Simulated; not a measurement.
## Run report: ZnS, field-gradient calculation

The run: field-gradient calculation of ZnS (P6₃mc, 4 atoms in the cell). Method and program: DFT, PBE, PAW with the program's default frozen-core files, scalar-relativistic, no spin polarisation.

The structure derives from an entry of the Crystallography Open Database. It belongs to a series of runs on one base structure; here: equal xx and yy strain of -2 %, PAW files. Figures and captions count atoms from 1; the log counts them from 0 in places.

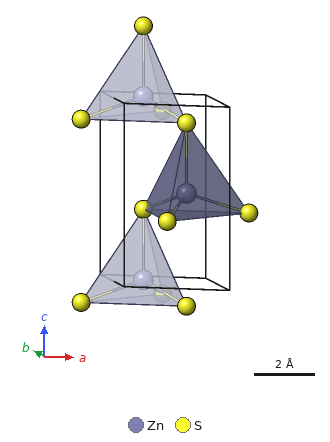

**Figure 1.** The structure (polyhedral view of the cell of the calculation, seen slightly off an axis; polyhedra are completed across the faces of the cell).

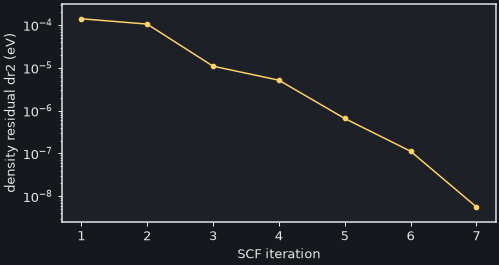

**Figure 2.** Convergence of the self-consistent field: density residual dr2 against the SCF iteration. The residual falls at every step.

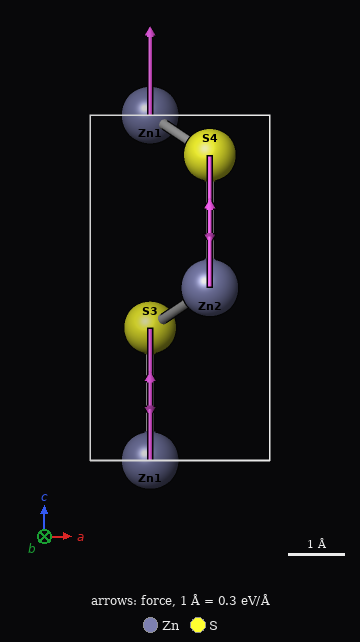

**Figure 3.** Forces on the atoms as pink arrows (ball-and-stick view of the cell of the calculation, along the b axis; atoms are numbered from 1 in the order of the input). The largest act on Zn1, Zn2 (0.50 eV/Å); S3, S4 (0.50 eV/Å). The geometry is not a stationary point of this energy.

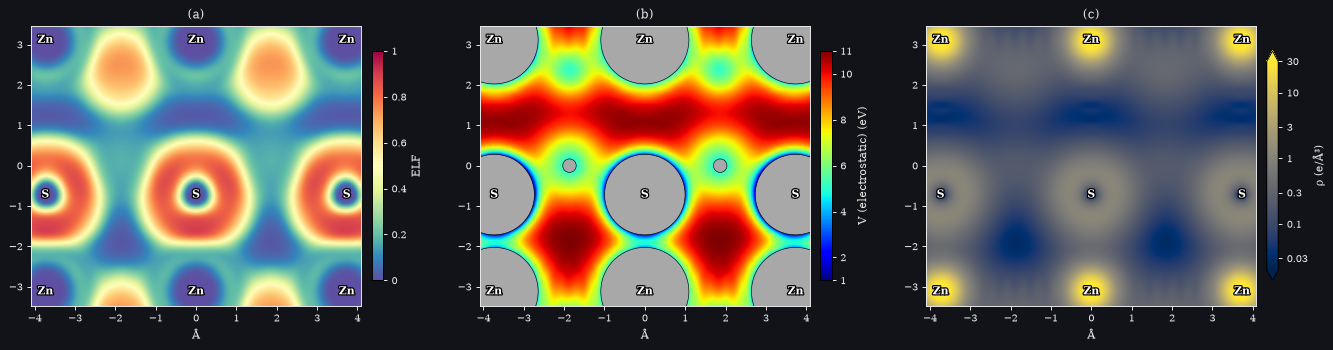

**Figure 4.** (a) electron localisation function; (b) electrostatic potential energy of an electron; (c) valence electron density on the (010) plane of the conventional cell. Grey discs, where drawn, cover atomic cores. Zn–S (2.40 Å): ρ at the midpoint is about 0.44 e/Å³; the ELF is about 0.55 at the midpoint. Away from the nuclei the density in this plane falls to 0.03 e/Å³ at its lowest. Outside the cores the potential energy rises away from the atoms and is highest about 2.2 Å from the nearest atoms; outside the discs it spans about 9 eV, and its zero is arbitrary. The fields are those of the smooth PAW valence density.

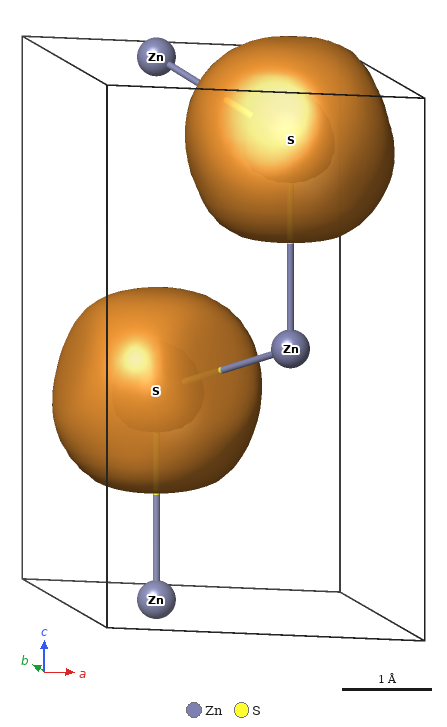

**Figure 5.** Isosurface of the electron localisation function at 0.65 (orange), seen slightly off an axis. Core shells and regions of very low density are left out. Sticks mark near contacts. The outline is the cell set on symmetry axes. Along the contacts the grid gives the following. Zn–S (2.27 Å): the ELF is about 0.55 at the midpoint. Zn–S (2.40 Å): the ELF is about 0.55 at the midpoint.

The input and output of the run follow.

**Input file**
```yaml
crystal:
  lattice:
    - [3.734778806, 0.0, 0.0]
    - [-1.867389403, 3.2344133234, 0.0]
    - [0.0, 0.0, 6.234]
  atoms:
    - { symbol: Zn, position: [0.3333333333, 0.6666666667, 0.0] }
    - { symbol: Zn, position: [0.6666666667, 0.3333333333, 0.5] }
    - { symbol: S, position: [0.3333333333, 0.6666666667, 0.385] }
    - { symbol: S, position: [0.6666666667, 0.3333333333, 0.885] }
kpoints:
  mp_grid: { grid: [8, 8, 5] }
scf:
  occupations: { method: fermi_dirac, width: 0.03 }
hamiltonian:
  xc: pbe
  pseudopotentials: { kind: paw }
output:
  forces: true
  stress: true
  eigenvalues: true
  efg: { contact_densities: true }
  write_density: true
  write_potential: true
  elf: true
  volumetric_format: npy
```

Launch command:
```bash
dft run input.yaml --threads 1 --pin off --max-ram 4096MiB --backend cpu --events-out ev --progress --plain --runs-dir out
```

**The program's output**
```
Engine: dft, aarch64-unknown-linux-gnu
Pseudopotentials: kind: paw
Pseudopotential: Zn, paw, valence charge 12, recommended cutoff 420 eV (normal), Zn.paw
Pseudopotential: S, paw, valence charge 6, recommended cutoff 420 eV (normal), S.paw
Functional definition: PBE
  parameter kappa = 0.804
  parameter beta = 0.06672455060314922
  exchange = pbe_x(kappa = kappa, mu = beta*pi^2/3)
  correlation = pbe_c(beta = beta)
Crystal: 4 atoms, lattice volume = 75.306 Å³
Basis set: ecut = 420 eV, 1485 PW (Γ), exchange–correlation on 50×50×90 points (8 copies of the dense FFT grid, shifted against one another)
Bands: 22, of which v1, the nominal top of the filled ones, is band 18 counted from 1 (17 counted from 0)
Symmetry: 12 space group operations
Space group: P63mc (ITA 186), of the structure as read, at distance tolerance 4.2e-5 Å
k-points: 30 of 320 (time reversal used)
Non-local potential: Zn, projectors of the file, l = 0: 2, l = 1: 2, l = 2: 3, l = 3: 1
Non-local potential: S, projectors of the file, l = 0: 2, l = 1: 2, l = 2: 2
PAW form: soft (Blöchl's): semilocal exchange-correlation on the pseudo side does not see the compensation charge
PAW one-centre angular grid: Zn, 590 points (default); XC on 64 Gauss nodes
PAW one-centre angular grid: S, 110 points (default); XC on 64 Gauss nodes
Initial density: superposition of atomic densities (neutral atoms: chi_scale 0, normalization atom), corrected by the library's trained network
Initial wavefunctions: pseudopotential atomic-orbital guess
Functional: x = pbe(κ = 0.804, μ = 0.2195149727645171), c = pbe(β = 0.06672455060314922)
SCF iter   1: F=—  HF=-8445.315972 eV  |F-HF|=—  |Δ(HF+E_count)|=         —  Δρ=5.17e-4  dr2=1.41e-4  ethr=1.77e-3  ⟨swp⟩=6.1  Hψ=3255  notcnv=0
preconditioner: auto → Resta (q_TF=auto, 2.413 Å⁻¹)  ε∞=6.6  [insulator: Δε(μ)=2.393 eV  Ē_g=10.852 eV  σ=0.030 eV  W_gap=1.00  n_scr=22 (ndim 8)  ℏωp=25.7 eV  f_vac=0.032  D(μ)=0.00/eV (n_scr^D=0)  ε∞_Penn≈6.6]
SCF iter   2: F=—  HF=-8445.316097 eV  |F-HF|=—  |Δ(HF+E_count)|=   1.25e-4  Δρ=4.37e-4  dr2=1.06e-4  ethr=3.93e-7  ⟨swp⟩=2.7  Hψ=1577  notcnv=0
SCF iter   3: F=—  HF=-8445.316194 eV  |F-HF|=—  |Δ(HF+E_count)|=   9.66e-5  Δρ=1.20e-4  dr2=1.10e-5  ethr=2.94e-7  ⟨swp⟩=2.0  Hψ=1140  notcnv=0
SCF iter   4: F=—  HF=-8445.316208 eV  |F-HF|=—  |Δ(HF+E_count)|=   1.47e-5  Δρ=8.15e-5  dr2=5.17e-6  ethr=3.05e-8  ⟨swp⟩=2.0  Hψ=1200  notcnv=0
SCF iter   5: F=—  HF=-8445.316207 eV  |F-HF|=—  |Δ(HF+E_count)|=   1.29e-6  Δρ=3.14e-5  dr2=6.59e-7  ethr=1.44e-8  ⟨swp⟩=2.0  Hψ=1140  notcnv=0
SCF iter   6: F=—  HF=-8445.316208 eV  |F-HF|=—  |Δ(HF+E_count)|=   5.36e-7  Δρ=1.38e-5  dr2=1.13e-7  ethr=1.83e-9  ⟨swp⟩=2.2  Hψ=1122  notcnv=0
SCF iter   7: F=-8445.316208 eV  HF=-8445.316208 eV  |F-HF|=1.06e-10  |Δ(HF+E_count)|=   6.19e-8  Δρ=3.04e-6  dr2=5.63e-9  ethr=2.78e-10  ⟨swp⟩=8.5  Hψ=4329  notcnv=0
SCF 1 converged in 7 iterations: F = -8445.316208 eV  dr2 = 5.63e-9
  greatest PAW one-centre occupation: 0.983 electrons in one spin orbital (limit 2), on the Zn atom at site 1 (counted from 0), in its partial waves of l = 2
SCF converged after 7 iterations
Free energy (F): -8445.316208 eV
Harris-Foulkes:  -8445.316208 eV  (|F-HF|=1.06e-10)
Internal energy: -8445.316208 eV  (E = F + TS)
E sigma→0 (E₀):  -8445.316208 eV
Fermi energy:    7.636404 eV
--- Per-component energies (eV) ---
  E_band       = 26.348819
  E_kinetic    = 479.574878
  E_local      = -4029.785351  (includes V_loc(G=0)·N_el)
  E_nonlocal   = 1284.667134
  E_hartree    = 1687.765776
  E_xc         = -470.392344
  E_vxc        = -281.229440  (∫ρ·V_xc dr)
  E_paw        = -4855.844825  (= ΣΔE_a)
  E_vpaw       = -802.408415  (= ΣTr[D̂ρ^β])
  E_aug_tail   = -0.000727  (compensation charges beyond the density's cutoff)
  E_ewald      = -2541.300747
  E_smearing   = -0.000000  (= −TS)
  E_closure    = 0.000000  (closes the sum)
  Σ components = -8445.316208   (vs F -8445.316208, Δ=0.00e0)
--- Forces (eV/Å), atoms counted from 1 ---
  atom   1  Zn    -0.00000000    -0.00000000     0.49539831
  atom   2  Zn    -0.00000000     0.00000000     0.49539831
  atom   3  S     -0.00000000    -0.00000000    -0.49539716
  atom   4  S      0.00000000     0.00000000    -0.49539716
  max |Σ_I F_I| component: 2.31e-6 eV/Å
--- Stress (GPa, compression-positive) ---
        7.953383       0.000000       0.000000
       -0.000000       7.953383       0.000000
        0.000000       0.000000       2.305789
  P = ⅓ Tr σ = 6.0709 GPa (60.709 kbar)
--- PAW observables at the nuclei: V_zz in 10²¹ V/m², potentials from the cell's mean, atoms counted from 1 ---
  atom   1  Zn V_zz =    +2.750562   η = 0.0000   by run symmetry: allowed
            electrostatic potential = -3942.173634 V   contact ρ = 166605.179630 e/Å³
  atom   2  Zn V_zz =    +2.750562   η = 0.0000   by run symmetry: allowed
            electrostatic potential = -3942.173634 V   contact ρ = 166605.179630 e/Å³
  atom   3  S  V_zz =    -0.158301   η = 0.0000   by run symmetry: allowed
            electrostatic potential = -1633.700381 V   contact ρ = 19764.466001 e/Å³
  atom   4  S  V_zz =    -0.158301   η = 0.0000   by run symmetry: allowed
            electrostatic potential = -1633.700381 V   contact ρ = 19764.466001 e/Å³
--- Band table (eV; the first three rows and the last of 30) ---
  k-point 0: bands = ["-7.0911", "-6.1435", "-0.1488", "-0.1488", "-0.0843", "-0.0843", "-0.0508", "0.3953", "0.3953", "0.4785", "0.4785", "0.5901", "1.0220", "5.5803", "5.5803", "6.3464", "6.4250", "6.4250", "8.8226", "9.6240", "12.7379", "12.7379"]
  k-point 1: bands = ["-7.0135", "-6.2502", "-0.1447", "-0.1447", "-0.0926", "-0.0926", "-0.0560", "0.2539", "0.4050", "0.4050", "0.4724", "0.4724", "1.6920", "5.5573", "5.6550", "5.6550", "6.3375", "6.3375", "9.4943", "9.7244", "12.5561", "12.7931"]
  k-point 2: bands = ["-6.7998", "-6.5102", "-0.1321", "-0.1321", "-0.1122", "-0.1122", "-0.0511", "0.0233", "0.4286", "0.4286", "0.4543", "0.4543", "2.8342", "4.1870", "5.8557", "5.8557", "6.1159", "6.1159", "9.9873", "10.1361", "12.7204", "12.9974"]
  k-point 29: bands = ["-5.8262", "-5.7811", "-0.0046", "0.0595", "0.0742", "0.1296", "0.2585", "0.2659", "0.4028", "0.4049", "0.7341", "0.7909", "1.3978", "1.5376", "3.0460", "3.5255", "4.7757", "5.0189", "10.7740", "11.1053", "12.3617", "12.9613"]
```

**File rho_z.tsv**
```
# z_ang	rho[e/angstrom^3]
# format = dft-planar-average/11
# lattice	3.734778806	0.000000000	0.000000000
# lattice	-1.867389403	3.234413323	0.000000000
# lattice	0.000000000	0.000000000	6.234000000
# sites	4
# site	30	0.000000000	2.156275549	0.000000000
# site	30	1.867389403	1.078137774	3.117000000
# site	16	0.000000000	2.156275549	2.400090000
# site	16	1.867389403	1.078137774	5.517090000
0.000000	1.506238e0
0.138533	1.247447e0
0.277067	7.904350e-1
0.415600	4.374467e-1
0.554133	2.509755e-1
0.692667	1.616992e-1
0.831200	1.164411e-1
0.969733	9.610887e-2
1.108267	9.283773e-2
1.246800	1.025389e-1
1.385333	1.242335e-1
1.523867	1.582923e-1
1.662400	2.032793e-1
1.800933	2.536506e-1
1.939467	3.006939e-1
2.078000	3.390505e-1
2.216533	3.733348e-1
2.355067	4.163965e-1
2.493600	4.816269e-1
2.632133	5.954155e-1
2.770667	8.174674e-1
2.909200	1.173018e0
3.047733	1.477480e0
3.186267	1.423574e0
3.324800	1.020571e0
3.463333	5.913072e-1
3.601867	3.271384e-1
3.740400	1.985456e-1
3.878933	1.352646e-1
4.017467	1.037346e-1
4.156000	9.269084e-2
4.294533	9.617947e-2
4.433067	1.118688e-1
4.571600	1.397220e-1
4.710133	1.796617e-1
4.848667	2.283092e-1
4.987200	2.781065e-1
5.125733	3.209382e-1
5.264267	3.559879e-1
5.402800	3.929216e-1
5.541333	4.452578e-1
5.679867	5.294516e-1
5.818400	6.885865e-1
5.956933	9.835285e-1
6.095467	1.352896e0
```

**Key numbers**

```json
{"quantity": "outcome", "value": "converged"}
{"quantity": "space group (tolerance 0.01 Å)", "value": "P6₃mc (186)"}
{"quantity": "electrons treated", "value": "36"}
{"quantity": "free energy", "value": "−8445.3162 eV"}
{"quantity": "Fermi energy", "value": "7.636 eV"}
{"quantity": "gap on the k-point mesh", "value": "2.40 eV"}
{"quantity": "pressure", "value": "6.07 GPa"}
{"quantity": "field gradient V_zz (10²¹ V/m²)", "value": "Zn 2.75, Zn 2.75, S −0.16, S −0.16"}
{"quantity": "largest force (length of the vector)", "value": "0.495 eV/Å"}
{"quantity": "hardware", "value": "1 thread of Arm Neoverse V2, 24 GiB of memory available, shared host"}
{"quantity": "wall time", "value": "6.4 s"}
{"quantity": "peak memory", "value": "0.35 GiB"}
```
